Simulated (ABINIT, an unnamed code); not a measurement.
**AlCl3 (C2/m): one start, several treatments of the self-energy**

Wanted: the gap of AlCl3 (C2/m) under several approximations, with cost.

Method: PBEsol and many-body steps on it, plane waves, in ABINIT 10.8.3.

**1. Set-up**

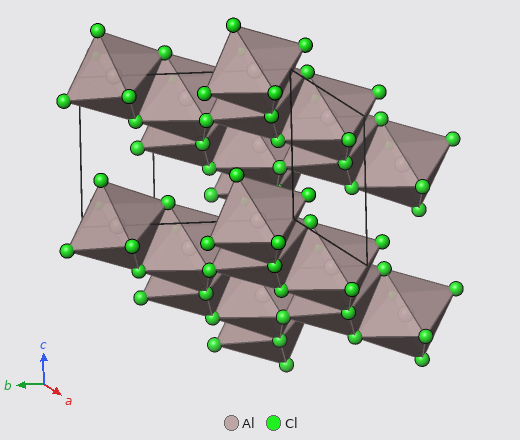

The starting structure, seen from a free direction (aluminium light grey, chlorine green). 2×1×1 cells are drawn. This picture shows the conventional cell, with its axes. Some periodic images of atoms are drawn too.

Coordinates:

```cif
data_structure
_symmetry_space_group_name_H-M 'C2/m'
_symmetry_Int_Tables_number 12
_cell_length_a 5.9140
_cell_length_b 10.2340
_cell_length_c 6.1480
_cell_angle_alpha 90.000
_cell_angle_beta 108.250
_cell_angle_gamma 90.000
_cell_volume 353.38
loop_
_atom_site_label
_atom_site_type_symbol
_atom_site_symmetry_multiplicity
_atom_site_Wyckoff_symbol
_atom_site_fract_x
_atom_site_fract_y
_atom_site_fract_z
_atom_site_occupancy
Al1 Al 4 g 0.50000 0.66620 0.00000 1
Cl1 Cl 8 j 0.24820 0.17869 0.77520 1
Cl2 Cl 4 i 0.21470 0.00000 0.22630 1
```

The cell and positions come from the Crystallography Open Database and are kept as given unless a step says otherwise.

**2. Empty states on the mesh, 2×2×2 mesh, 605 bands**

This step: ABINIT 10.8.3; DFT, PBEsol, plane waves, norm-conserving pseudopotentials.

The sums over transitions need many empty states on a uniform mesh; this step solves for them.

run.abi reads:

```
acell 3*1.0 Angstrom
rprim 
  2.957000000000 -5.117000000000 0.000000000000
  2.957000000000 5.117000000000 0.000000000000
  -1.925331082300 0.000000000000 5.838750227900
ntypat 2
znucl 13 17
natom 8
typat 1 1 2 2 2 2 2 2
xred 
  0.833800000000 0.166200000000 0.000000000000
  0.166200000000 0.833800000000 0.000000000000
  0.069510000000 0.426890000000 0.775200000000
  0.573110000000 0.930490000000 0.224800000000
  0.930490000000 0.573110000000 0.224800000000
  0.426890000000 0.069510000000 0.775200000000
  0.214700000000 0.214700000000 0.226300000000
  0.785300000000 0.785300000000 0.773700000000
pp_dirpath "pseudos"
pseudos "Al.upf, Cl.upf"
ecut 25
ngkpt 2 2 2
nshiftk 1
shiftk 0 0 0
kptopt 1
chksymbreak 0
iscf -2
irdden 1
istwfk *1
nband 605
nbdbuf 54
tolwfr 1e-09
nstep 60
prtvol 0
indata_prefix "in"
outdata_prefix "out"
tmpdata_prefix "tmp"
```

The run is started by

```bash
OMP_NUM_THREADS=1 mpirun -n 4 abinit run.abi > log
```

Numbers of over 12 decimals in the logs are rounded to 6 here.

Output:

```text
.Version 10.8.3 of ABINIT. v10.8.2 released Aug 2026.

 Symmetries : space group C2/m (# 12); Bravais mC (1-face-center monocl.)
[... echo of the input left out ...]
== DATASET  1 ==================================================================
-   mpi_nproc: 4, omp_nthreads: 1 (-1 if OMP is not activated)

--- !DatasetInfo
iteration_state: {dtset: 1, }
dimensions: {natom: 8, nkpt: 6, mband: 605, nsppol: 1, nspinor: 1, nspden: 1, mpw: 7136, }
cutoff_energies: {ecut:  25.0, pawecutdg:  -1.0, }
[...]
4.36734    4.36773    4.37825    4.38589    4.39011    4.39169    4.39527    4.40623
   4.40936    4.41142    4.41536    4.42161    4.42611    4.42899    4.43395    4.44016
   4.45353    4.45596    4.46974    4.47073    4.47500
 prteigrs : prtvol=0 or 1, do not print more k-points.

== END DATASET(S) ==============================================================
================================================================================

 -outvars: echo values of variables after computation  --------
            nband         605
             nkpt           6
          spgroup          12
 [... the other variables as echoed above ...]

 Calculation completed.
```

Run time: 15 min. Hardware: 4 MPI ranks of Arm Neoverse V1, shared host; peak memory 0.83 GiB; 60 min of CPU time.

This step gave:

```
gap                                                           : 5.152 eV
k of the valence top                                          : 0.5, 0.5, 0
k of the conduction bottom                                    : 0.5, 0, 0.5
least direct gap                                              : 5.229 eV
k points computed                                             : 6
lowest point of the top converged band, above the valence top : 113.2181 eV
```

On this mesh the gap is 5.152 eV.

The density comes from a self-consistent run that is not shown.

**3. Screening, 2×2×2 mesh, 239 bands, screening to 141.5 eV**

The RPA dielectric matrix is built and inverted for each q.

This step: RPA screening on PBEsol, plane waves, norm-conserving pseudopotentials.

Changes to run.abi since step 2:

```diff
@@ -26,10 +26,11 @@
 chksymbreak 0
-iscf -2
-irdden 1
 istwfk *1
-nband 605
-nbdbuf 54
-tolwfr 1e-09
-nstep 60
-prtvol 0
+occopt 1
+irdwfk 1
+optdriver 3
+nband 239
+ecuteps 5.2
+inclvkb 2
+awtr 1
+symchi 1
 indata_prefix "in"
```

Output:

```text
.Version 10.8.3 of ABINIT. v10.8.2 released Aug 2026.

 Symmetries : space group C2/m (# 12); Bravais mC (1-face-center monocl.)
[... echo of the input left out ...]
== DATASET  1 ==================================================================
-   mpi_nproc: 4, omp_nthreads: 1 (-1 if OMP is not activated)

--- !DatasetInfo
iteration_state: {dtset: 1, }
dimensions: {natom: 8, nkpt: 6, mband: 239, nsppol: 1, nspinor: 1, nspden: 1, mpw: 7136, }
cutoff_energies: {ecut:  25.0, pawecutdg:  -1.0, }
electrons: {nelect:   4.80000000E+01, charge:   0.00000000E+00, occopt:   1.00000000E+00, tsmear:   1.00000000E-02, }

 SCREENING: Calculation of the susceptibility and dielectric matrices

 Based on a program developped by R.W. Godby, V. Olevano, G. Onida, and L. Reining.
 Incorporated in ABINIT by V. Olevano, G.-M. Rignanese, and M. Torrent.
.Using double precision arithmetic ; gwpc =  8

[... cell and pseudopotentials left out ...]
--------------------------------------------------------------------------------

 ==== K-mesh for the wavefunctions ====
 Number of points in the irreducible wedge :     6
[... list of points left out ...]
 Together with  4 symmetry operations and time-reversal symmetry
 yields     8 points in the full Brillouin Zone.

 ==== Q-mesh for the screening function ====
 Number of points in the irreducible wedge :     6
[... list of points left out ...]
 Together with  4 symmetry operations and time-reversal symmetry
 yields     8 points in the full Brillouin Zone.

 setmesh: FFT mesh size selected  =    32x   32x   40
          total number of points  =        40960

 vcoul_init : cutoff-mode = AUXILIARY_FUNCTION
 q-points for optical limit:   1
     1)      0.000010    0.000020    0.000030

- screening: taking advantage of time-reversal symmetry
- Maximum band index for partially occupied states nbvw = 24
- Remaining bands to be divided among processors   nbcw = 215
- Number of bands treated by each node ~53

 Number of electrons calculated from density =   48.0000; Expected =   48.0000
 average of density, n =  0.040256
 r_s =    1.8101
 omega_plasma =   19.3539 [eV]

 calculating chi0 at frequencies [eV] :
  1    0.000000E+00    0.000000E+00
  2    0.000000E+00    1.935395E+01

--------------------------------------------------------------------------------
  q-point number  1        q = ( 0.000000, 0.000000, 0.000000) [r.l.u.]
--------------------------------------------------------------------------------
[... chi0 elements left out ...]
 For q-point:  0.000010 0.000020 0.000030
  dielectric constant =   2.9119
  dielectric constant without local fields =   3.6664

  Average fulfillment of the sum rule on Im[epsilon] for q-point    1 :     72.30  [%]
[... wings left out ...]
  q-point number  2        q = ( 0.500000, 0.000000, 0.000000) [r.l.u.]
--------------------------------------------------------------------------------
[... chi0 elements left out ...]
  Average fulfillment of the sum rule on Im[epsilon] for q-point    2 :     75.32  [%]

 [... 4 further q-points ...]
```

Wall time 2.4 min (4 MPI ranks); peak memory 1.9 GiB; 9.4 min of CPU time.

Numbers from this step:

```yaml
eps_infinity_with_local_fields_on_this_mesh_along_the_program_s_q_direction: 2.912
the_same_without_local_fields: 3.666
plasma_frequency: 19.35 eV
plane_waves_in_the_screening_matrix: 667
```

Local fields lower ε∞ by 21 %. On a Γ-centred mesh this coarse the value itself is usually too large, while a short band sum pulls it down.

**4. G0W0, Godby-Needs plasmon pole**

The self-energy is evaluated for the states that the input lists, and the levels follow from it, in one-shot runs by the linearised quasiparticle equation.

This step: G0W0 on PBEsol, plane waves, norm-conserving pseudopotentials.

Changes to run.abi since step 3:

```diff
@@ -29,8 +29,19 @@
 irdwfk 1
-optdriver 3
+optdriver 4
 nband 239
+gwcalctyp 0
+ecutsigx 25
+symsigma 1
+nkptgw 3
+kptgw 
+  0.5000000000 0.5000000000 0.0000000000
+  0.5000000000 0.0000000000 0.5000000000
+  0.0000000000 0.0000000000 0.0000000000
+bdgw 
+  23 26
+  23 26
+  23 26
 ecuteps 5.2
-inclvkb 2
-awtr 1
-symchi 1
+irdscr 1
+ppmodel 1
 indata_prefix "in"
```

Output:

```text
.Version 10.8.3 of ABINIT. v10.8.2 released Aug 2026.

 Symmetries : space group C2/m (# 12); Bravais mC (1-face-center monocl.)
[... echo of the input left out ...]
== DATASET  1 ==================================================================
-   mpi_nproc: 4, omp_nthreads: 1 (-1 if OMP is not activated)

--- !DatasetInfo
iteration_state: {dtset: 1, }
dimensions: {natom: 8, nkpt: 6, mband: 239, nsppol: 1, nspinor: 1, nspden: 1, mpw: 7136, }
cutoff_energies: {ecut:  25.0, pawecutdg:  -1.0, }
electrons: {nelect:   4.80000000E+01, charge:   0.00000000E+00, occopt:   1.00000000E+00, tsmear:   1.00000000E-02, }

 SIGMA: Calculation of the GW corrections

 Based on a program developped by R.W. Godby, V. Olevano, G. Onida, and L. Reining.
 Incorporated in ABINIT by V. Olevano, G.-M. Rignanese, and M. Torrent.
.Using double precision arithmetic ; gwpc =  8

[... cell and pseudopotentials left out ...]
--------------------------------------------------------------------------------

 ==== K-mesh for the wavefunctions ====
 Number of points in the irreducible wedge :     6
[... list of points left out ...]
 Together with  4 symmetry operations and time-reversal symmetry
 yields     8 points in the full Brillouin Zone.

 ==== Q-mesh for screening function ====
 Number of points in the irreducible wedge :     6
[... list of points left out ...]
 Together with  4 symmetry operations and time-reversal symmetry
 yields     8 points in the full Brillouin Zone.

 vcoul_init : cutoff-mode = AUXILIARY_FUNCTION
 q-points for optical limit:   1
     1)      0.000010    0.000020    0.000030
 setmesh: FFT mesh size selected  =    45x   45x   50
          total number of points  =       101250

 Number of electrons calculated from density =   48.0000; Expected =   48.0000
 average of density, n =  0.040256
 r_s =    1.8101
 omega_plasma =   19.3539 [eV]

 === KS Band Gaps ===
  >>>> For spin  1
   Minimum direct gap =   5.2294 [eV], located at k-point      :   0.5000  0.5000  0.0000
   Fundamental gap    =   5.1514 [eV], Top of valence bands at :   0.5000  0.5000  0.0000
                                       Bottom of conduction at :   0.5000  0.0000  0.5000
 SIGMA fundamental parameters:
 PLASMON POLE MODEL  1
 number of plane-waves for SigmaX                 7133
 number of plane-waves for SigmaC and W            667
 number of plane-waves for wavefunctions          7133
 number of bands                                   239
 number of independent spin polarizations            1
 number of spinorial components                      1
 number of k-points in IBZ                           6
 number of q-points in IBZ                           6
 number of symmetry operations                       4
 number of k-points in BZ                            8
 number of q-points in BZ                            8
 number of frequencies for dSigma/dE                 9
 frequency step for dSigma/dE [eV]                0.25
 number of omega for Sigma on real axis              0
 max omega for Sigma on real axis  [eV]           0.00
 zcut for avoiding poles [eV]                     0.10

 EPSILON^-1 parameters (SCR file):
 dimension of the eps^-1 matrix on file            667
 dimension of the eps^-1 matrix used               667
 number of plane-waves for wavefunctions          7133
 number of bands                                   239
 number of q-points in IBZ                           6
 number of frequencies                               2
 number of real frequencies                          1
 number of imag frequencies                          1

 matrix elements of self-energy operator (all in [eV])

 Perturbative Calculation

--- !SelfEnergy_ee
iteration_state: {dtset: 1, }
kpoint     : [   0.500,    0.500,    0.000, ]
spin       : 1
KS_gap     :    5.229
QP_gap     :    7.922
Delta_QP_KS:    2.693
data: !SigmaeeData |
     Band     E0 <VxcDFT>   SigX SigC(E0)      Z dSigC/dE  Sig(E)    E-E0       E
       23   0.539 -14.505 -18.603   2.381   0.806  -0.241 -15.889  -1.385  -0.846
       24   0.897 -14.768 -18.800   2.361   0.806  -0.240 -16.116  -1.348  -0.451
       25   6.126 -10.787  -6.132  -3.050   0.838  -0.193  -9.442   1.345   7.471
       26   6.995 -11.841  -6.774  -3.293   0.829  -0.206 -10.370   1.471   8.466

--- !SelfEnergy_ee
iteration_state: {dtset: 1, }
kpoint     : [   0.500,    0.000,    0.500, ]
spin       : 1
KS_gap     :    5.340
QP_gap     :    8.048
Delta_QP_KS:    2.708
data: !SigmaeeData |
     Band     E0 <VxcDFT>   SigX SigC(E0)      Z dSigC/dE  Sig(E)    E-E0       E
       23   0.539 -14.343 -18.529   2.435   0.805  -0.242 -15.753  -1.410  -0.870
       24   0.708 -14.606 -18.668   2.369   0.807  -0.240 -15.972  -1.366  -0.657
[...]
--- !SelfEnergy_ee
iteration_state: {dtset: 1, }
kpoint     : [   0.000,    0.000,    0.000, ]
spin       : 1
KS_gap     :    5.552
QP_gap     :    8.108
Delta_QP_KS:    2.556
data: !SigmaeeData |
     Band     E0 <VxcDFT>   SigX SigC(E0)      Z dSigC/dE  Sig(E)    E-E0       E
[...]
24   0.710 -14.700 -18.689   2.327   0.807  -0.240 -16.041  -1.340  -0.631
       25   6.262 -10.660  -5.908  -3.304   0.839  -0.191  -9.445   1.216   7.478
       26   6.389 -11.203  -6.350  -3.129   0.834  -0.199  -9.765   1.439   7.827

== END DATASET(S) ==============================================================
================================================================================

 -outvars: echo values of variables after computation  --------
           etotal      0.0000000000E+00
            nband         239
             nkpt           6
          spgroup          12
 [... the other variables as echoed above ...]

 Calculation completed.
```

It took 1.7 min on 4 MPI ranks; peak memory 2.1 GiB.

This step gave:

```
G0W0 gap on the points computed              : 7.842 eV
starting gap on the mesh                     : 5.152 eV
k of the valence top                         : 0.5, 0.5, 0
k of the conduction bottom                   : 0.5, 0, 0.5
Z at the valence top                         : 0.806
Z at the conduction bottom                   : 0.839
least direct G0W0 gap on the computed points : 7.922 eV
```

The gap on the mesh goes from 5.15 eV to 7.84 eV, a correction of +2.69 eV.

**5. G0W0, von der Linden-Horsch plasmon pole**

Changes to run.abi since step 4:

```diff
@@ -45,3 +45,3 @@
 irdscr 1
-ppmodel 1
+ppmodel 3
 indata_prefix "in"
```

Output:

```text
.Version 10.8.3 of ABINIT. v10.8.2 released Aug 2026.

 Symmetries : space group C2/m (# 12); Bravais mC (1-face-center monocl.)
[... echo of the input left out ...]
== DATASET  1 ==================================================================
-   mpi_nproc: 4, omp_nthreads: 1 (-1 if OMP is not activated)

--- !DatasetInfo
iteration_state: {dtset: 1, }
dimensions: {natom: 8, nkpt: 6, mband: 239, nsppol: 1, nspinor: 1, nspden: 1, mpw: 7136, }
cutoff_energies: {ecut:  25.0, pawecutdg:  -1.0, }
electrons: {nelect:   4.80000000E+01, charge:   0.00000000E+00, occopt:   1.00000000E+00, tsmear:   1.00000000E-02, }

 SIGMA: Calculation of the GW corrections

 Based on a program developped by R.W. Godby, V. Olevano, G. Onida, and L. Reining.
 Incorporated in ABINIT by V. Olevano, G.-M. Rignanese, and M. Torrent.
.Using double precision arithmetic ; gwpc =  8

[... cell and pseudopotentials left out ...]
--------------------------------------------------------------------------------

 ==== K-mesh for the wavefunctions ====
 Number of points in the irreducible wedge :     6
[... list of points left out ...]
 Together with  4 symmetry operations and time-reversal symmetry
 yields     8 points in the full Brillouin Zone.

 ==== Q-mesh for screening function ====
 Number of points in the irreducible wedge :     6
[... list of points left out ...]
 Together with  4 symmetry operations and time-reversal symmetry
 yields     8 points in the full Brillouin Zone.

 vcoul_init : cutoff-mode = AUXILIARY_FUNCTION
 q-points for optical limit:   1
     1)      0.000010    0.000020    0.000030
 setmesh: FFT mesh size selected  =    45x   45x   50
          total number of points  =       101250

 Number of electrons calculated from density =   48.0000; Expected =   48.0000
[...]
number of plane-waves for wavefunctions          7133
 number of bands                                   239
 number of q-points in IBZ                           6
 number of frequencies                               2
 number of real frequencies                          1
 number of imag frequencies                          1

 matrix elements of self-energy operator (all in [eV])

 Perturbative Calculation

--- !SelfEnergy_ee
iteration_state: {dtset: 1, }
kpoint     : [   0.500,    0.500,    0.000, ]
spin       : 1
KS_gap     :    5.229
QP_gap     :    8.048
Delta_QP_KS:    2.818
data: !SigmaeeData |
     Band     E0 <VxcDFT>   SigX SigC(E0)      Z dSigC/dE  Sig(E)    E-E0       E
       23   0.539 -14.505 -18.603   2.103   0.855  -0.169 -16.211  -1.707  -1.168
       24   0.897 -14.768 -18.800   2.095   0.854  -0.171 -16.423  -1.655  -0.759
       25   6.126 -10.787  -6.132  -3.330   0.878  -0.139  -9.624   1.163   7.289
[...]
--- !SelfEnergy_ee
iteration_state: {dtset: 1, }
kpoint     : [   0.500,    0.000,    0.500, ]
spin       : 1
KS_gap     :    5.340
QP_gap     :    8.178
Delta_QP_KS:    2.838
data: !SigmaeeData |
     Band     E0 <VxcDFT>   SigX SigC(E0)      Z dSigC/dE  Sig(E)    E-E0       E
[...]
--- !SelfEnergy_ee
iteration_state: {dtset: 1, }
kpoint     : [   0.000,    0.000,    0.000, ]
spin       : 1
KS_gap     :    5.552
QP_gap     :    8.231
Delta_QP_KS:    2.678
data: !SigmaeeData |
     Band     E0 <VxcDFT>   SigX SigC(E0)      Z dSigC/dE  Sig(E)    E-E0       E
[...]
25   6.262 -10.660  -5.908  -3.581   0.878  -0.139  -9.632   1.029   7.291
       26   6.389 -11.203  -6.350  -3.402   0.875  -0.143  -9.934   1.269   7.658

== END DATASET(S) ==============================================================
================================================================================

 -outvars: echo values of variables after computation  --------
           etotal      0.0000000000E+00
            nband         239
             nkpt           6
          spgroup          12
 [... the other variables as echoed above ...]

 Calculation completed.
```

The job ended after 40 s (4 MPI ranks; peak memory 1.8 GiB; 2.7 min of CPU time).

This step gave:

- G0W0 gap on the points computed: 7.965 eV
- starting gap on the mesh: 5.152 eV
- k of the valence top: 0.5, 0.5, 0
- k of the conduction bottom: 0.5, 0, 0.5
- Z at the valence top: 0.854
- Z at the conduction bottom: 0.878
- least direct G0W0 gap on the computed points: 8.048 eV

Against G0W0 in ABINIT (2×2×2 mesh, 239 bands, screening to 141.5 eV, Godby-Needs plasmon pole), the gap moves by +0.123 eV.

**6. G0W0, Engel-Farid plasmon pole**

Changes to run.abi since step 5:

```diff
@@ -45,3 +45,3 @@
 irdscr 1
-ppmodel 3
+ppmodel 4
 indata_prefix "in"
```

Output:

```text
.Version 10.8.3 of ABINIT. v10.8.2 released Aug 2026.

 Symmetries : space group C2/m (# 12); Bravais mC (1-face-center monocl.)
[... echo of the input left out ...]
== DATASET  1 ==================================================================
-   mpi_nproc: 4, omp_nthreads: 1 (-1 if OMP is not activated)

--- !DatasetInfo
iteration_state: {dtset: 1, }
dimensions: {natom: 8, nkpt: 6, mband: 239, nsppol: 1, nspinor: 1, nspden: 1, mpw: 7136, }
cutoff_energies: {ecut:  25.0, pawecutdg:  -1.0, }
[...]
Band     E0 <VxcDFT>   SigX SigC(E0)      Z dSigC/dE  Sig(E)    E-E0       E
[...]
25   6.262 -10.660  -5.908  -3.463   0.850  -0.176  -9.564   1.097   7.359
       26   6.389 -11.203  -6.350  -3.266   0.844  -0.184  -9.862   1.341   7.730

== END DATASET(S) ==============================================================
================================================================================

 -outvars: echo values of variables after computation  --------
           etotal      0.0000000000E+00
            nband         239
             nkpt           6
          spgroup          12
 [... the other variables as echoed above ...]

 Calculation completed.
```

The job ended after 41 s (4 MPI ranks; peak memory 1.8 GiB; 2.7 min of CPU time).

Numbers from this step:

```
G0W0 gap on the points computed              : 7.941 eV
starting gap on the mesh                     : 5.152 eV
k of the valence top                         : 0.5, 0.5, 0
k of the conduction bottom                   : 0.5, 0, 0.5
least direct G0W0 gap on the computed points : 8.022 eV
```

Against G0W0 in ABINIT (2×2×2 mesh, 239 bands, screening to 141.5 eV, Godby-Needs plasmon pole), the gap moves by +0.099 eV.

[end of part 1 of 2]

[Paths, hosts, dates, memory and timing lines, banners, echoed tables and standing remarks are left out of the program output.]

[Logs are printed without paths, hosts, clocks, repeated set-up lines and the standing remarks that a program may print on its own settings, such as how far it seeks lower states.]

[Runs of the session that timed out or met a known fault of the program may be left out.]

[Hosts, paths, dates, database ids (printed as entryN), source tags and the programs' standing remarks are cut or masked in the printed files.]

[G0W0 gaps are taken among the corrected bands and points alone; a level outside them can change the order at an edge.]

[Where the unnamed code stands beside ABINIT at settings called matched, ABINIT's density can come from a denser mesh and the files from another edition; pairs whose starting gaps differed by over 0.03 eV were left out, so agreement reads better than it is.]
